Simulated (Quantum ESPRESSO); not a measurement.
# AlN (F-43m): zone-centre phonons, part 2 of 2

Aim: the zone-centre modes of AlN (F-43m).

Quantum ESPRESSO 7.5; DFT LDA, scalar-relativistic, plane waves, PseudoDojo norm-conserving pseudopotentials.

So far. Step 2 (A probe with smearing): A gap of 3.3 eV opens on this mesh, so the crystal is taken as an insulator; the start stands at -4.8 GPa. Step 4 (Self-consistent run for the response): The cell stands at 0.017 GPa, close enough for phonons. The relaxed cell has a = 4.333 Å (conventional setting).

## 5. Zone-centre response

At q = 0 one unit cell holds all displacements; symmetry groups them into irreducible representations that are solved one by one. The response to a field gives ε∞ and the Born charges, which polar modes need.

Input file ph.in:

```
phonons
&INPUTPH
  prefix = 'x'
  outdir = './tmp'
  fildyn = 'g.dyn'
  tr2_ph = 1.0d-18
  epsil  = .true.
/
0.000000000000 0.000000000000 0.000000000000
```

Run with:

```
$ OMP_NUM_THREADS=1 mpirun -n 4 ph.x -nk 4 -in ph.in > ph.out
```

The program printed:

```text
[banners, grids, parts of the stress and lines that vanish by symmetry left out]
[banner, memory and clock lines left out]
Program PHONON v.7.5

     ./tmp/x.save/

     IMPORTANT: XC functional enforced from input :
     Exchange-correlation= PW
                           (   1   4   0   0   0   0   0)
     Any further DFT definition will be discarded
     Please, verify this is what you really want

     G-vector sticks info

     Reading collected, re-writing distributed wavefunctions in ./tmp/

     Number and degeneracy of irreps per q-point
       N         xq(1)         xq(2)         xq(3)   N irreps
       1   0.000000000   0.000000000   0.000000000       2
        3   3

     Calculation of q =    0.0000000   0.0000000   0.0000000

     phonons

     bravais-lattice index     =            2
     lattice parameter (alat)  =       8.1882  a.u.
     unit-cell volume          =     137.2466 (a.u.)^3
     number of atoms/cell      =            2
     number of atomic types    =            2
     kinetic-energy cut-off    =      92.0000  Ry
     charge density cut-off    =     368.0000  Ry
     convergence threshold     =      1.0E-18
     beta                      =       0.7000
     number of iterations used =            4
     Exchange-correlation= PW
                           (   1   4   0   0   0   0   0)

     celldm(1)=    8.18818  celldm(2)=    0.00000  celldm(3)=    0.00000
     celldm(4)=    0.00000  celldm(5)=    0.00000  celldm(6)=    0.00000

     crystal axes: (cart. coord. in units of alat)
               a(1) = ( -0.5000  0.0000  0.5000 )
               a(2) = (  0.0000  0.5000  0.5000 )
               a(3) = ( -0.5000  0.5000  0.0000 )

     reciprocal axes: (cart. coord. in units 2 pi/alat)
               b(1) = ( -1.0000 -1.0000  1.0000 )
               b(2) = (  1.0000  1.0000  1.0000 )
               b(3) = ( -1.0000  1.0000 -1.0000 )

     Atoms inside the unit cell:

     Cartesian axes

     site n.  atom      mass           positions (alat units)
        1  Al     26.9815   tau(    1) = (    0.00000    0.00000    0.00000  )
        2  N      14.0070   tau(    2) = (   -0.75000    0.75000    0.75000  )

     Computing dynamical matrix for
                    q = (   0.0000000   0.0000000   0.0000000 )

     25 Sym.Ops. (with q -> -q+G )

     G cutoff =  624.9746  (  16361 G-vectors)     FFT grid: ( 36, 36, 36)
     number of k points=    29
                       cart. coord. in units 2pi/alat
        k(    1) = (   0.0000000   0.0000000   0.0000000), wk =   0.0039062
        k(    2) = (  -0.1250000   0.1250000  -0.1250000), wk =   0.0312500
        k(    3) = (  -0.2500000   0.2500000  -0.2500000), wk =   0.0312500
        [... further k-points left out ...]

     PseudoPot. # 1 for Al read from file:
     ./pseudo/Al.upf
     Pseudo is Norm-conserving + core correction, Zval =  3.0
     Using radial grid of 1854 points,  6 beta functions with:
                l(1) =   0
                l(2) =   0
                l(3) =   1
                l(4) =   1
                l(5) =   2
                l(6) =   2

     PseudoPot. # 2 for N  read from file:
     ./pseudo/N.upf
     Pseudo is Norm-conserving + core correction, Zval =  5.0
     Using radial grid of 1058 points,  4 beta functions with:
                l(1) =   0
                l(2) =   0
                l(3) =   1
                l(4) =   1

     Mode symmetry, T_d (-43m)  point group:

     Electric field:
     Dielectric constant
     Born effective charges as d Force / d E

     Atomic displacements:
     There are    2 irreducible representations

     Representation     1      3 modes -  To be done

     Representation     2      3 modes -  To be done

     Alpha used in Ewald sum =   2.8000

     Electric Fields Calculation

      iter #   1   av.it.:   6.7
      thresh= 1.000E-02 alpha_mix =  0.700 |ddv_scf|^2 =  2.534E-08

      iter #   2   av.it.:  11.9
      thresh= 1.592E-05 alpha_mix =  0.700 |ddv_scf|^2 =  2.124E-10

      iter #   3   av.it.:  12.3
      thresh= 1.458E-06 alpha_mix =  0.700 |ddv_scf|^2 =  1.589E-11

      iter #   4   av.it.:  12.3
      thresh= 3.986E-07 alpha_mix =  0.700 |ddv_scf|^2 =  1.491E-13

      iter #   5   av.it.:  11.4
      thresh= 3.861E-08 alpha_mix =  0.700 |ddv_scf|^2 =  2.550E-16

      iter #   6   av.it.:  12.2
      thresh= 1.597E-09 alpha_mix =  0.700 |ddv_scf|^2 =  1.864E-18

      iter #   7   av.it.:  12.4
      thresh= 1.365E-10 alpha_mix =  0.700 |ddv_scf|^2 =  2.016E-20

     End of electric fields calculation

          Dielectric constant in cartesian axis

          (       4.500016576       0.000000000      -0.000000000 )
          (      -0.000000000       4.500016576      -0.000000000 )
          (      -0.000000000      -0.000000000       4.500016576 )

          Effective charges (d Force / dE) in cartesian axis without acoustic sum rule applied (asr)

           atom    1  Al    Mean Z*:        2.52837
      Ex  (        2.52837        0.00000       -0.00000 )
      Ey  (        0.00000        2.52837       -0.00000 )
      Ez  (       -0.00000       -0.00000        2.52837 )
           atom    2  N     Mean Z*:       -2.53148
      Ex  (       -2.53148       -0.00000       -0.00000 )
      Ey  (        0.00000       -2.53148        0.00000 )
      Ez  (        0.00000        0.00000       -2.53148 )

          Effective charges Sum: Mean:       -0.00311
             -0.00311        0.00000       -0.00000
             -0.00000       -0.00311        0.00000
             -0.00000        0.00000       -0.00311

          Effective charges (d Force / dE) in cartesian axis with asr applied:
           atom    1  Al    Mean Z*:        2.52993
      E*x (        2.52993        0.00000        0.00000 )
      E*y (        0.00000        2.52993       -0.00000 )
      E*z (       -0.00000       -0.00000        2.52993 )
           atom    2  N     Mean Z*:       -2.52993
      E*x (       -2.52993       -0.00000       -0.00000 )
      E*y (       -0.00000       -2.52993        0.00000 )
      E*z (        0.00000        0.00000       -2.52993 )

     Representation #   1 modes #   1   2   3

     Self-consistent Calculation

      iter #   1   av.it.:   8.0
      thresh= 1.000E-02 alpha_mix =  0.700 |ddv_scf|^2 =  5.681E-07

      iter #   2   av.it.:  12.4
      thresh= 7.537E-05 alpha_mix =  0.700 |ddv_scf|^2 =  5.323E-09

      iter #   3   av.it.:  12.4
      thresh= 7.296E-06 alpha_mix =  0.700 |ddv_scf|^2 =  8.194E-11

      iter #   4   av.it.:  12.5
      thresh= 9.052E-07 alpha_mix =  0.700 |ddv_scf|^2 =  7.449E-13

      iter #   5   av.it.:  12.3
      thresh= 8.631E-08 alpha_mix =  0.700 |ddv_scf|^2 =  1.886E-15

      iter #   6   av.it.:  12.2
      thresh= 4.343E-09 alpha_mix =  0.700 |ddv_scf|^2 =  1.883E-17

      iter #   7   av.it.:  12.3
      thresh= 4.340E-10 alpha_mix =  0.700 |ddv_scf|^2 =  2.084E-19

     End of self-consistent calculation

     Convergence has been achieved

     Representation #   2 modes #   4   5   6

     Self-consistent Calculation

      iter #   1   av.it.:   5.8
      thresh= 1.000E-02 alpha_mix =  0.700 |ddv_scf|^2 =  3.421E-09

      iter #   2   av.it.:  12.6
      thresh= 5.849E-06 alpha_mix =  0.700 |ddv_scf|^2 =  2.193E-10

      iter #   3   av.it.:  12.2
      thresh= 1.481E-06 alpha_mix =  0.700 |ddv_scf|^2 =  3.766E-12

      iter #   4   av.it.:  12.4
      thresh= 1.941E-07 alpha_mix =  0.700 |ddv_scf|^2 =  3.215E-14

      iter #   5   av.it.:  12.9
      thresh= 1.793E-08 alpha_mix =  0.700 |ddv_scf|^2 =  1.587E-16

      iter #   6   av.it.:  12.8
      thresh= 1.260E-09 alpha_mix =  0.700 |ddv_scf|^2 =  6.140E-18

      iter #   7   av.it.:  12.6
      thresh= 2.478E-10 alpha_mix =  0.700 |ddv_scf|^2 =  1.800E-20

     End of self-consistent calculation

     Convergence has been achieved

     Number of q in the star =    1
     List of q in the star:
          1   0.000000000   0.000000000   0.000000000

          Dielectric constant in cartesian axis

          (       4.500016576       0.000000000      -0.000000000 )
          (      -0.000000000       4.500016576      -0.000000000 )
          (      -0.000000000      -0.000000000       4.500016576 )

          Effective charges (d Force / dE) in cartesian axis without acoustic sum rule applied (asr)

           atom    1  Al    Mean Z*:        2.52837
      Ex  (        2.52837        0.00000       -0.00000 )
      Ey  (        0.00000        2.52837       -0.00000 )
      Ez  (       -0.00000       -0.00000        2.52837 )
           atom    2  N     Mean Z*:       -2.53148
      Ex  (       -2.53148       -0.00000       -0.00000 )
      Ey  (        0.00000       -2.53148        0.00000 )
      Ez  (        0.00000        0.00000       -2.53148 )

          Effective charges Sum: Mean:       -0.00311
             -0.00311        0.00000       -0.00000
             -0.00000       -0.00311        0.00000
             -0.00000        0.00000       -0.00311

          Effective charges (d Force / dE) in cartesian axis with asr applied:
           atom    1  Al    Mean Z*:        2.52993
      E*x (        2.52993        0.00000        0.00000 )
      E*y (        0.00000        2.52993       -0.00000 )
      E*z (       -0.00000       -0.00000        2.52993 )
           atom    2  N     Mean Z*:       -2.52993
      E*x (       -2.52993       -0.00000       -0.00000 )
      E*y (       -0.00000       -2.52993        0.00000 )
      E*z (        0.00000        0.00000       -2.52993 )

     Diagonalizing the dynamical matrix

     q = (    0.000000000   0.000000000   0.000000000 )

 **************************************************************************
     freq (    1) =       0.028379 [THz] =       0.946628 [cm-1]
     freq (    2) =       0.028379 [THz] =       0.946628 [cm-1]
     freq (    3) =       0.028379 [THz] =       0.946628 [cm-1]
     freq (    4) =      20.070952 [THz] =     669.494906 [cm-1]
     freq (    5) =      20.070952 [THz] =     669.494906 [cm-1]
     freq (    6) =      20.070952 [THz] =     669.494906 [cm-1]
 **************************************************************************

     Mode symmetry, T_d (-43m)  point group:

     freq (   1-   3) =          0.9  [cm-1]   --> T_2  G_15 P_4   I+R
     freq (   4-   6) =        669.5  [cm-1]   --> T_2  G_15 P_4   I+R
```

Wall time 31 s (4 MPI ranks of Arm Neoverse V1, shared host); 2.1 min of CPU time.

Numbers from this step:

| Quantity | Value |
| --- | --- |
| miss of the charge sum rule | 0.003110 e |
| largest acoustic frequency at the zone centre before the sum rule | 0.95 cm⁻¹ |
| highest optical zone-centre mode (no LO-TO term) | 669.5 cm⁻¹ |
| lowest optical zone-centre mode | 669.5 cm⁻¹ |
| mean high-frequency dielectric constant | 4.5 |
| largest Born charge in size (third of the trace) | 2.531 e |

Born charge (rows field, columns displacement), before the sum rule (e), principal values of the symmetric part by kind of site:

```tsv
atom	atoms with these values	low	middle	high	mean
Al1	1	2.53	2.53	2.53	2.53
N2	1	-2.53	-2.53	-2.53	-2.53
```

In full for N2:

```
-2.53  0.00  0.00
 0.00 -2.53  0.00
 0.00  0.00 -2.53
```

High-frequency dielectric tensor:

```
4.50 0.00 0.00
0.00 4.50 0.00
0.00 0.00 4.50
```

The acoustic modes at Γ come out as far as 0.9 cm⁻¹ from zero, where they should vanish, a small numerical error; the Born charges miss their sum rule by 0.0031 e, which is good.

## 6. Modes with the sum rule

A rigid shift of the crystal must cost nothing, but grids and finite bases break this; the acoustic sum rule is imposed before the matrix is diagonalised again. With Born charges the intensities follow, and the static dielectric tensor.

Input file dynmat.in:

```
&INPUT
  fildyn = 'g.dyn'
  asr    = 'simple'
  fileig = 'dynmat.eig'
  lperm  = .true.
/
```

Run with:

```
$ dynmat.x -in dynmat.in > dynmat.out
```

The program printed:

```text
[banner, memory and clock lines left out]
Program DYNMAT v.7.5

     Reading Dynamical Matrix from file g.dyn
     ...Force constants read
     ...epsilon and Z* read
     A direction for q was not specified:TO-LO splitting will be absent

     Polarizability (A^3 units)
     multiply by 0.461537 for Clausius-Mossotti correction
         5.664546   -0.000000   -0.000000
         0.000000    5.664546   -0.000000
        -0.000000   -0.000000    5.664546

     IR activities are in (D/A)^2/amu units

# mode   [cm-1]    [THz]      IR
    1      0.00    0.0000    0.0000
    2      0.00    0.0000    0.0000
    3      0.00    0.0000    0.0000
    4    669.49   20.0709   16.0153
    5    669.49   20.0709   16.0153
    6    669.49   20.0709   16.0153

Electronic dielectric permittivity tensor (relative, adimensional)
         4.500017   -0.000000   -0.000000
         0.000000    4.500017   -0.000000
        -0.000000   -0.000000    4.500017

 ... with zone-center polar mode contributions
         8.247081    0.000000    0.000000
         0.000000    8.247081    0.000000
         0.000000    0.000000    8.247081
```

Wall time 0.45 s (1 thread).

Numbers from this step:

```yaml
mean_static_dielectric_constant: 8.247
```

Unit eigenvectors of the mass-weighted matrix after the sum rule; no LO-TO term. Modes at Γ, with each element's share of the kinetic energy:

```tsv
mode	frequency (cm⁻¹)	symmetry	Al %	N %
1	0.0	acoustic	66	34
2	0.0	acoustic	66	34
3	0.0	acoustic	66	34
4	669.5	T2	34	66
5	669.5	T2	34	66
6	669.5	T2	34	66
```

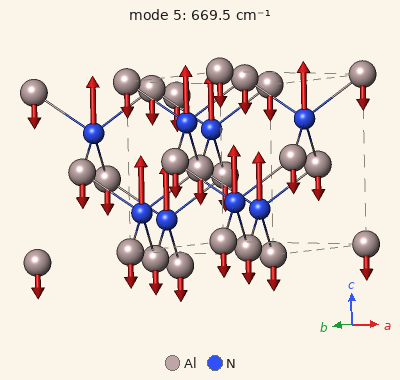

Displacement patterns of mode 5 at Γ; arrows are exaggerated. Bonds to atoms that aren't drawn are left out. 1×2×1 conventional cells are drawn. Some periodic images of atoms are drawn too.

Degenerate modes summed, no LO-TO term. Lines of the infrared spectrum (strongest = 100):

```tsv
position (cm⁻¹)	lines merged	label	IR intensity, relative
669	3	T2	100
```

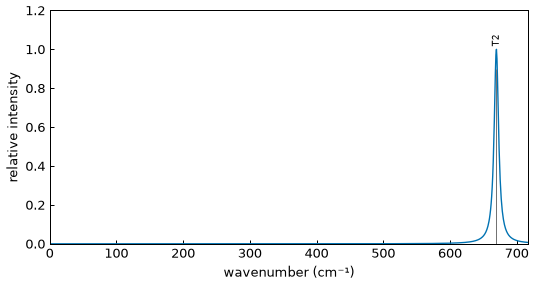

The infrared spectrum, broadened with Lorentzians of width 8 cm⁻¹; bars mark the lines.

Static dielectric tensor (ions relaxed, fixed cell):

```
8.25 0.00 0.00
0.00 8.25 0.00
0.00 0.00 8.25
```

The rule moves no optical mode by more than 0.1 cm⁻¹.

## 7. Modes along a direction of q (1 0 0)

A longitudinal polar mode sets up a macroscopic field that stiffens it; the term hangs on the direction from which q goes to zero.

Input file dynmat.in:

```
&INPUT
  fildyn = 'g.dyn'
  asr    = 'simple'
  fileig = 'dynmat.eig'
  q(1)   = 1.0
  q(2)   = 0.0
  q(3)   = 0.0
/
```

Run with:

```
$ dynmat.x -in dynmat.in > dynmat.out
```

The program printed:

```text
[banner, memory and clock lines left out]
Program DYNMAT v.7.5

     Reading Dynamical Matrix from file g.dyn
     ...Force constants read
     ...epsilon and Z* read

     Polarizability (A^3 units)
     multiply by 0.461537 for Clausius-Mossotti correction
         5.664546   -0.000000   -0.000000
         0.000000    5.664546   -0.000000
        -0.000000   -0.000000    5.664546

     IR activities are in (D/A)^2/amu units

# mode   [cm-1]    [THz]      IR
    1     -0.00   -0.0000    0.0000
    2      0.00    0.0000    0.0000
    3      0.00    0.0000    0.0000
    4    669.49   20.0709   16.0153
    5    669.49   20.0709   16.0153
    6    906.34   27.1713   16.0153
```

It took 0.45 s on 1 thread.

Numbers from this step:

| Item | Value |
| --- | --- |
| highest mode moved by the LO-TO term | 906.3 cm⁻¹ |

Zone-centre frequencies as printed; negative means imaginary. Modes:

```tsv
mode	frequency (cm⁻¹)
1	0
2	0
3	0
4	669.5
5	669.5
6	906.3
```

The field moves one mode, from 670 to 906 cm⁻¹; the others stay.

## 8. Results

```json
{
 "space group after relaxation": "F-43m",
 "volume per atom": "10.2 Å³",
 "gap on the k-mesh": "3.27 eV",
 "highest optical zone-centre mode (no LO-TO term)": "669.5 cm⁻¹",
 "highest mode moved by the LO-TO term": "906.3 cm⁻¹",
 "mean high-frequency dielectric constant": "4.5",
 "largest Born charge in size (third of the trace)": "2.53 e",
 "mean static dielectric constant": "8.25",
 "imaginary optical modes at the zone centre (no q mesh in this session)": "none"
}
```

What this shows: At the LDA level the optical modes of AlN (F-43m) at the zone centre (no LO-TO term) lie at 669 cm⁻¹. Along the directions run, the highest mode that the macroscopic field moves lies at 906 cm⁻¹. Lattice motion raises the mean dielectric constant from 4.5 to 8.247. The Born charge of Al is 2.528 e against a formal charge of +3, somewhat under it. The Lyddane-Sachs-Teller relation holds: (ωLO/ωTO)² is 1.83 and ε₀/ε∞ is 1.83. These are harmonic frequencies at zero temperature: anharmonic shifts and linewidths and thermal expansion are left out. The structure comes from a database and need not be the phase that is stable at ambient conditions.

[Host names and launcher messages were left out of these logs when they were recorded.]

[Logs are printed without paths, hosts, clocks, repeated set-up lines and the standing remarks that a program may print on its own settings, such as how far it seeks lower states.]

[Hosts, paths, dates, database ids (printed as entryN), source tags and the programs' standing remarks are cut or masked in the printed files.]
